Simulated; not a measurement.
**Single-point calculation of TiO2**

System: TiO2 (P4₂/mnm, 6 atoms in the cell).
Method: DFT PBE, scalar-relativistic, plane waves, PAW, spin-polarised.

The structure derives from a Materials Project entry.

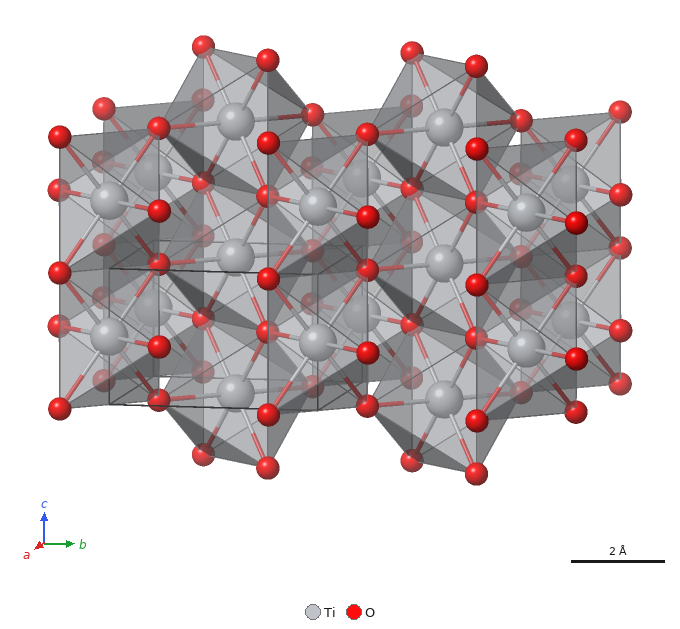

Figure 1. The structure as given in the input (polyhedral view of the cell of the calculation, repeated 1 × 2 × 2, seen slightly off an axis; polyhedra are completed across the faces of the cell). An atom can appear more than once, as a periodic image.

## Input
```yaml
crystal:
  lattice:
    - [4.5998373239, 0.0, 0.0]
    - [0.0, 4.5998373239, 0.0]
    - [0.0, 0.0, 2.95921356]
  atoms:
    - { symbol: Ti, position: [0.5, 0.5, 0.0], spin: 1.0 }
    - { symbol: Ti, position: [0.0, 0.0, 0.5], spin: 1.0 }
    - { symbol: O, position: [0.69567868, 0.69567868, 0.5] }
    - { symbol: O, position: [0.80432132, 0.19567868, 0.0] }
    - { symbol: O, position: [0.19567868, 0.80432132, 0.0] }
    - { symbol: O, position: [0.30432132, 0.30432132, 0.5] }
basis:
  ecutwfc: 420
kpoints:
  mp_grid: { grid: [4, 4, 6] }
hamiltonian:
  xc: pbe
scf:
  occupations: { method: gaussian, width: 0.1 }
  lower_state_search: "off"
output:
  forces: true
  stress: true
  eigenvalues: true
  populations: true
magnetization:
  spin_polarized: true
```

Command:
```bash
dft run input.yaml --threads 2 --pin off --max-ram 5120MiB --backend cpu --events-out ev --progress --plain --runs-dir out
```

## What the program printed
```
Engine: dft, x86_64-unknown-linux-gnu
Pseudopotentials: kind: paw
Pseudopotential: Ti, paw, valence charge 12, recommended cutoff 420 eV (normal), Ti.paw
Pseudopotential: O, paw, valence charge 6, recommended cutoff 420 eV (normal), O.paw
Functional definition: PBE
  parameter kappa = 0.804
  parameter beta = 0.06672455060314922
  exchange = pbe_x(kappa = kappa, mu = beta*pi^2/3)
  correlation = pbe_c(beta = beta)
Crystal: 6 atoms, lattice volume = 62.613 Å³
Basis set: ecut = 420 eV, 1217 PW (Γ), exchange–correlation on 64×64×40 points (8 copies of the dense FFT grid, shifted against one another)
Bands: 31, of which v1, the nominal top of the filled ones, is band 24 counted from 1 (23 counted from 0)
Symmetry: 16 space group operations
Space group: P42/mnm (ITA 136), of the structure as read, at distance tolerance 4.0e-5 Å
Magnetic group: BNS 136.495 (UNI 1155), of the structure as read, at distance tolerance 4.0e-5 Å
k-points: 24 of 96
Non-local potential: Ti, projectors of the file, l = 0: 3, l = 1: 2, l = 2: 3, l = 3: 1
Non-local potential: O, projectors of the file, l = 0: 2, l = 1: 2, l = 2: 1
PAW form: soft (Blöchl's): semilocal exchange-correlation on the pseudo side does not see the compensation charge
PAW one-centre angular grid: Ti, 590 points (default); XC on 64 Gauss nodes
PAW one-centre angular grid: O, 110 points (default); XC on 64 Gauss nodes
Initial density: superposition of atomic densities (chi_scale 0.1, normalization cell, long waves kept (reshape's long-wave potential 0.00 eV rms))
Starting moments: Σ|m| = 2 μB on 2 of 6 sites
Initial wavefunctions: pseudopotential atomic-orbital guess
Functional: x = pbe(κ = 0.804, μ = 0.2195149727645171), c = pbe(β = 0.06672455060314922)
SCF iter   1: F=—  HF=-7277.192377 eV  |F-HF|=—  |Δ(HF+E_count)|=         —  Δρ=5.62e-2 (↑5.62e-2 ↓5.54e-2)  dr2=2.54e0  dr2_m=1.18e0  M=0.000 μB ∫|m|=0.451 μB  β_m=0.30  ethr=3.10e-3  ⟨swp⟩=5.1  Hψ=5881  notcnv=0
preconditioner: auto → Resta (q_TF=auto, 2.610 Å⁻¹)  ε∞=8.1  [insulator: Δε(μ)=1.718 eV  Ē_g=9.985 eV  σ=0.100 eV  W_gap=1.00  n_scr=18 (ndim 8)  ℏωp=26.5 eV  f_vac=0.000  D(μ)=0.00/eV (n_scr^D=0)  ε∞_Penn≈8.1]
spin=Collinear: Resta preconditioning applied to the charge; magnetization (m = ρ↑ − ρ↓) channel mixes plain (no charge-response kernel on spin).
SCF iter   2: F=—  HF=-7277.116718 eV  |F-HF|=—  |Δ(HF+E_count)|=   7.57e-2  Δρ=4.19e-2 (↑3.38e-2 ↓4.19e-2)  dr2=8.69e-1  dr2_m=6.01e-1  M=0.000 μB ∫|m|=0.406 μB  β_m=0.30  ethr=3.10e-3  ⟨swp⟩=2.2  Hψ=2276  notcnv=0  defer=59
SCF iter   3: F=—  HF=-7277.165064 eV  |F-HF|=—  |Δ(HF+E_count)|=   4.83e-2  Δρ=2.91e-2 (↑2.46e-2 ↓2.91e-2)  dr2=3.36e-1  dr2_m=3.25e-1  M=0.000 μB ∫|m|=0.319 μB  β_m=0.30  ethr=1.81e-3  ⟨swp⟩=1.5  Hψ=1569  notcnv=0  defer=59
SCF iter   4: F=—  HF=-7277.215514 eV  |F-HF|=—  |Δ(HF+E_count)|=   5.05e-2  Δρ=1.96e-2 (↑1.96e-2 ↓1.63e-2)  dr2=2.40e-2  dr2_m=1.76e-1  M=0.000 μB ∫|m|=0.251 μB  β_m=0.30  ethr=7.01e-4  ⟨swp⟩=2.0  Hψ=2470  notcnv=0  defer=59
SCF iter   5: F=—  HF=-7277.249099 eV  |F-HF|=—  |Δ(HF+E_count)|=   3.36e-2  Δρ=1.33e-2 (↑1.33e-2 ↓1.27e-2)  dr2=3.96e-3  dr2_m=9.57e-2  M=0.000 μB ∫|m|=0.203 μB  β_m=0.30  ethr=5.00e-5  ⟨swp⟩=2.1  Hψ=2684  notcnv=0  defer=57
SCF iter   6: F=—  HF=-7277.266876 eV  |F-HF|=—  |Δ(HF+E_count)|=   1.78e-2  Δρ=9.74e-3 (↑9.52e-3 ↓9.74e-3)  dr2=1.59e-3  dr2_m=5.26e-2  M=0.000 μB ∫|m|=0.163 μB  β_m=0.30  ethr=8.25e-6  ⟨swp⟩=2.5  Hψ=2435  notcnv=0  defer=57
SCF iter   7: F=—  HF=-7277.276385 eV  |F-HF|=—  |Δ(HF+E_count)|=   9.51e-3  Δρ=7.19e-3 (↑7.19e-3 ↓7.10e-3)  dr2=6.52e-5  dr2_m=2.93e-2  M=0.000 μB ∫|m|=0.131 μB  β_m=0.30  ethr=3.31e-6  ⟨swp⟩=2.0  Hψ=2341  notcnv=0  defer=57
SCF iter   8: F=—  HF=-7277.280866 eV  |F-HF|=—  |Δ(HF+E_count)|=   4.48e-3  Δρ=5.38e-3 (↑5.38e-3 ↓5.35e-3)  dr2=3.82e-5  dr2_m=1.65e-2  M=0.000 μB ∫|m|=0.106 μB  β_m=0.30  ethr=1.36e-7  ⟨swp⟩=2.0  Hψ=2619  notcnv=0  defer=57
Mixer restart at iter 8: flushing history
spin-set hold released at iteration 8 (site moments contracting): the magnetisation degrees of freedom join the quasi-Newton model from the next iteration; the mixer history was flushed
SCF iter   9: F=—  HF=-7277.283421 eV  |F-HF|=—  |Δ(HF+E_count)|=   2.56e-3  Δρ=4.06e-3 (↑4.06e-3 ↓4.04e-3)  dr2=2.29e-5  dr2_m=9.41e-3  M=0.000 μB ∫|m|=0.085 μB  β_m=0.65  ethr=7.96e-8  ⟨swp⟩=2.0  Hψ=2531  notcnv=0  defer=57
SCF iter  10: F=—  HF=-7277.287047 eV  |F-HF|=—  |Δ(HF+E_count)|=   3.63e-3  Δρ=4.78e-4 (↑4.78e-4 ↓4.66e-4)  dr2=1.11e-6  dr2_m=1.27e-4  M=0.000 μB ∫|m|=0.015 μB  β_m=0.82  ethr=4.77e-8  ⟨swp⟩=3.0  Hψ=3340  notcnv=0  defer=56
SCF iter  11: F=—  HF=-7277.287116 eV  |F-HF|=—  |Δ(HF+E_count)|=   6.97e-5  Δρ=1.28e-4 (↑1.00e-4 ↓1.28e-4)  dr2=8.39e-7  dr2_m=7.41e-6  M=0.000 μB ∫|m|=0.004 μB  β_m=0.91  ethr=2.31e-9  ⟨swp⟩=3.0  Hψ=3383  notcnv=0  defer=55
SCF iter  12: F=—  HF=-7277.287025 eV  |F-HF|=—  |Δ(HF+E_count)|=   9.18e-5  Δρ=4.73e-5 (↑4.73e-5 ↓4.02e-5)  dr2=4.42e-6  dr2_m=1.89e-8  M=0.000 μB ∫|m|=0.000 μB  β_m=0.65  ethr=1.75e-9  ⟨swp⟩=2.6  Hψ=2922  notcnv=0  defer=55
iter 13 did not close the SCF: its close was put off for a magnetic moment that had not settled (scf_convergence_deferred on its scf_iter line)
SCF iter  13: F=-7277.287024 eV  HF=-7277.287024 eV  |F-HF|=2.19e-8  |Δ(HF+E_count)|=   8.09e-7  Δρ=6.51e-6 (↑5.75e-6 ↓6.51e-6)  dr2=2.41e-8  dr2_m=1.72e-8  M=0.000 μB ∫|m|=0.000 μB  β_m=0.83  ethr=2.08e-10  ⟨swp⟩=7.9  Hψ=6598  notcnv=0
SCF iter  14: F=-7277.287024 eV  HF=-7277.287024 eV  |F-HF|=9.62e-10  |Δ(HF+E_count)|=   3.53e-8  Δρ=7.85e-7 (↑7.85e-7 ↓6.83e-7)  dr2=1.49e-9  dr2_m=4.36e-11  M=0.000 μB ∫|m|=0.000 μB  ethr=5.01e-11  ⟨swp⟩=1.9  Hψ=4161  notcnv=0
WARN: the starting moments were not kept: the SCF closed with an absolute magnetisation of 7.1e-6 μB, where they sum to 2 μB in size (2 sites). That is at most 0.1 of that sum. Measured as dr2_m measures the in/out step, that magnetisation stands 7.3e-12 eV from none, at or under the dr2_threshold of 1.0e-7 eV: it is no larger than a step whose dr2_m would equal this threshold. The system may hold no moment; this SCF shows only that its start led to no more than that. To try another start: raise the starting moments (crystal.atoms[].spin, magnetization.per_species, magnetization.initial_magnetization, or on a non-collinear deck that types none of these the spinor_matrix: blocks that start its atoms; where the total moment is fixed, keep their sum and leave initial_magnetization as it is; typed ones take the place of any that the run laid by itself, positive ones on a crystal's lanthanoids without a Hubbard term where scf.initial_density.shell_occupations: [] is typed) or, if the notice of its spin-set hold's release reads "site moments contracting" or "site moments show no strong build", lengthen the hold (scf.mixing.spin_hold: { on: { confirm: 4 } }). Each may lead to a state that holds a moment. A second SCF, from the converged charge density, with the starting moments and any scf.initial_density.shell_occupations laid on it anew, would have followed, and was not run: the deck does not ask for one (magnetization.retry_lost_moments is false, the default). To let it run, set magnetization.retry_lost_moments: true and run the deck again, where that key's refused combinations let it; where memory then withholds it, that run's warning says so.
SCF 1 converged in 14 iterations: F = -7277.287024 eV  dr2 = 1.49e-9
  greatest PAW one-centre occupation: 0.999 electrons in one spin orbital (limit 2), on the Ti atom at site 0 (counted from 0), in its partial waves of l = 0
```

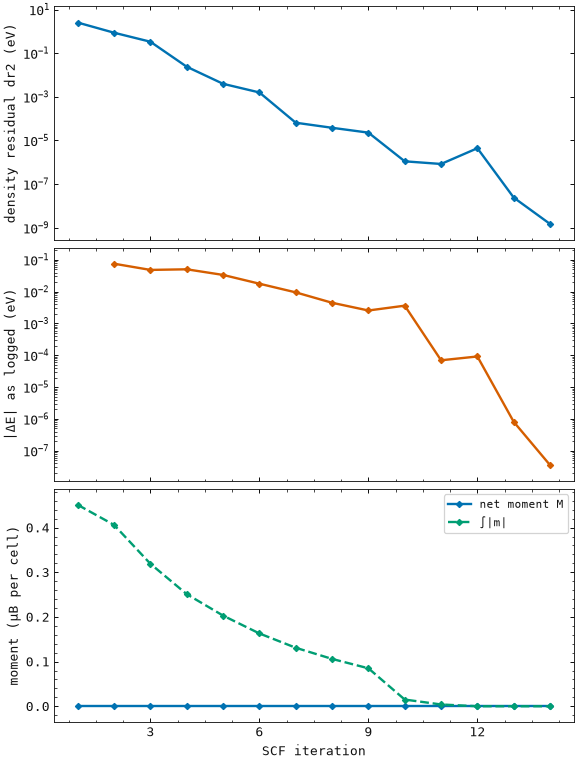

Figure 2. Convergence of the self-consistent field: density residual dr2, size of the energy change and magnetic moment against the SCF iteration. The residual comes down, with one marked jump up, by a factor of about 5, at step 12. The net moment stays at 0.0 μB per cell, and ∫|m| falls to zero.

```
SCF converged after 14 iterations
Magnetization: 0.0000 μB (24.0000 up, 24.0000 down)
Absolute magnetization: 0.0000 μB (∫|ρ↑−ρ↓|, with the PAW one-centre terms)
Spin contamination: 0.0000 ħ² per cell (⟨S²⟩ above its minimum at these occupations)
Per-site moments (μB) at R_I (Å): [(-1.099063547782653e-6, 0.8051214462335874), (-1.0990635477786333e-6, 0.8051214462335874), (7.00456205635046e-7, 0.8051214462335874), (7.00456205610787e-7, 0.8051214462335874), (7.00456205675346e-7, 0.8051214462335874), (7.004562056170231e-7, 0.8051214462335874)]
Free energy (F): -7277.287024 eV
Harris-Foulkes:  -7277.287024 eV  (|F-HF|=9.62e-10)
Internal energy: -7277.287024 eV  (E = F + TS)
E sigma→0 (E₀):  -7277.287024 eV
Fermi energy:    10.032353 eV
--- Per-component energies (eV) ---
  E_band       = -392.963162
  E_kinetic    = 1246.812144
  E_local      = -3088.962146  (includes V_loc(G=0)·N_el)
  E_nonlocal   = 196.402136
  E_hartree    = 1176.204357
  E_xc         = -492.775786
  E_vxc        = -624.101681  (∫ρ·V_xc dr)
  E_paw        = -2721.882632  (= ΣΔE_a)
  E_vpaw       = -475.531818  (= ΣTr[D̂ρ^β])
  E_aug_tail   = 0.010118  (compensation charges beyond the density's cutoff)
  E_ewald      = -3593.095214
  E_smearing   = -0.000000  (= −TS)
  E_closure    = -0.000000  (closes the sum)
  Σ components = -7277.287024   (vs F -7277.287024, Δ=0.00e0)
--- Forces (eV/Å), atoms counted from 1 ---
  atom   1  Ti    -0.00000000     0.00000000     0.00000000
  atom   2  Ti     0.00000000    -0.00000000     0.00000000
  atom   3  O     -0.00294854    -0.00294854     0.00000000
  atom   4  O      0.00294854    -0.00294854     0.00000000
  atom   5  O     -0.00294854     0.00294854     0.00000000
  atom   6  O      0.00294854     0.00294854     0.00000000
  max |Σ_I F_I| component: 4.34e-18 eV/Å
--- Stress (GPa, compression-positive) ---
        4.515936       0.000000       0.000000
        0.000000       4.515936       0.000000
        0.000000       0.000000       3.730282
  P = ⅓ Tr σ = 4.2541 GPa (42.541 kbar)
--- Band table (eV; the first three rows and the last of 48) ---
  k-point 0 ↑: bands = ["-47.7791", "-47.7623", "-24.0960", "-24.0960", "-23.9320", "-23.9320", "-23.8919", "-23.8576", "-9.0991", "-7.9322", "-7.2022", "-7.2022", "3.3451", "3.7615", "4.1951", "5.2924", "5.2924", "6.5510", "6.5510", "7.1208", "8.3958", "8.6477", "8.6477", "9.1002", "10.9645", "11.2522", "11.4966", "11.5948", "11.5948", "13.4789", "13.6627"]
  k-point 1 ↑: bands = ["-47.7679", "-47.7533", "-24.0664", "-24.0664", "-24.0041", "-23.9758", "-23.9271", "-23.9271", "-8.8210", "-7.7809", "-7.3306", "-7.3306", "3.7329", "4.0498", "4.5117", "5.0586", "5.0586", "6.3793", "7.0249", "7.0249", "7.4093", "8.1273", "8.1273", "8.9374", "11.3548", "11.4745", "11.5294", "11.9226", "11.9226", "13.4422", "13.8566"]
  k-point 2 ↑: bands = ["-47.7447", "-47.7362", "-24.2209", "-24.2061", "-24.0012", "-24.0012", "-23.9229", "-23.9229", "-8.1848", "-7.5856", "-7.5856", "-7.5450", "4.5287", "4.5882", "5.0856", "5.0856", "5.3390", "5.4140", "6.0212", "7.0616", "7.0616", "7.5332", "7.5332", "8.1165", "11.4521", "11.8157", "12.2382", "12.4991", "12.4991", "12.8425", "14.3944"]
  k-point 23 ↓: bands = ["-47.7302", "-47.7302", "-24.3214", "-24.3214", "-23.9566", "-23.9566", "-23.9361", "-23.9361", "-7.8038", "-7.8038", "-7.5275", "-7.5275", "4.3905", "4.3905", "4.5412", "4.5412", "5.5755", "5.5755", "6.3666", "6.3666", "7.8139", "7.8139", "8.4281", "8.4281", "11.6976", "11.6976", "12.3007", "12.3007", "12.3134", "12.3134", "15.0095"]
--- Löwdin populations: 6 sites ---
  site symbol       q [e]    m [muB]
     0     Ti     10.6307    -0.0000
     1     Ti     10.6307    -0.0000
     2      O      6.6453     0.0000
     3      O      6.6453     0.0000
     4      O      6.6453     0.0000
     5      O      6.6453     0.0000
  spilling = 0.003283 (of n_electrons = 48.000000)
```

## File populations.tsv
```
# site	symbol	l	j	q_up	q_dn
# orbitals = lowdin
# n_electrons = 48.000000
# spilling = 0.003283
0	Ti	0_3S	-	0.964018	0.964018
0	Ti	0_4S	-	0.221973	0.221973
0	Ti	1_3P	-	2.994076	2.994076
0	Ti	2_3D	-	1.135280	1.135281
1	Ti	0_3S	-	0.964018	0.964018
1	Ti	0_4S	-	0.221973	0.221973
1	Ti	1_3P	-	2.994076	2.994076
1	Ti	2_3D	-	1.135280	1.135281
2	O	0_2S	-	0.878492	0.878492
2	O	1_2P	-	2.444139	2.444138
3	O	0_2S	-	0.878492	0.878492
3	O	1_2P	-	2.444139	2.444138
4	O	0_2S	-	0.878492	0.878492
4	O	1_2P	-	2.444139	2.444138
5	O	0_2S	-	0.878492	0.878492
5	O	1_2P	-	2.444139	2.444138
```

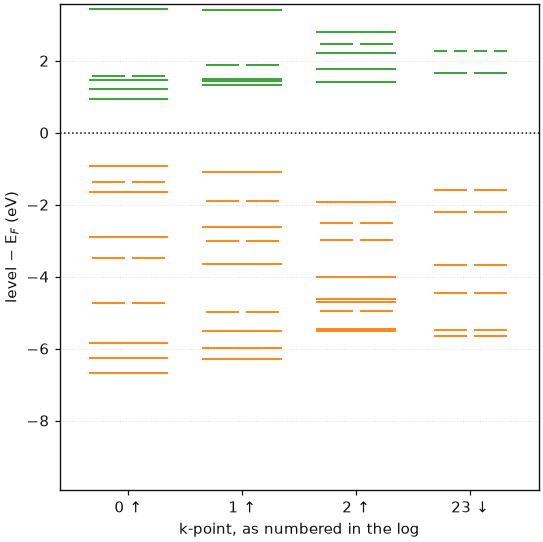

Figure 3. Kohn–Sham levels near the Fermi level (dotted) at the few k-points that the log prints; levels within 0.02 eV of each other stand side by side. Among these points the highest filled and lowest empty levels are 1.86 eV apart, which is the gap on the mesh.

## Results in brief

| quantity | value |
| --- | --- |
| outcome | converged |
| space group (tolerance 0.01 Å) | P4₂/mnm (136) |
| electrons treated | 48 |
| free energy | −7277.2870 eV |
| Fermi energy | 10.032 eV |
| gap on the k-point mesh | 1.86 eV |
| net moment of the cell | 0.00 μB |
| integrated absolute moment | 0.00 μB |
| pressure | 4.25 GPa |
| largest force (length of the vector) | 0.004 eV/Å |
| hardware | 2 threads of Intel Xeon @ 2.70GHz, 189 GiB of memory available, shared host |
| wall time | 5.3 s (CPU time 9.3 s) |
| peak memory | 0.4 GiB |

The program warns: some starting moments were not kept.
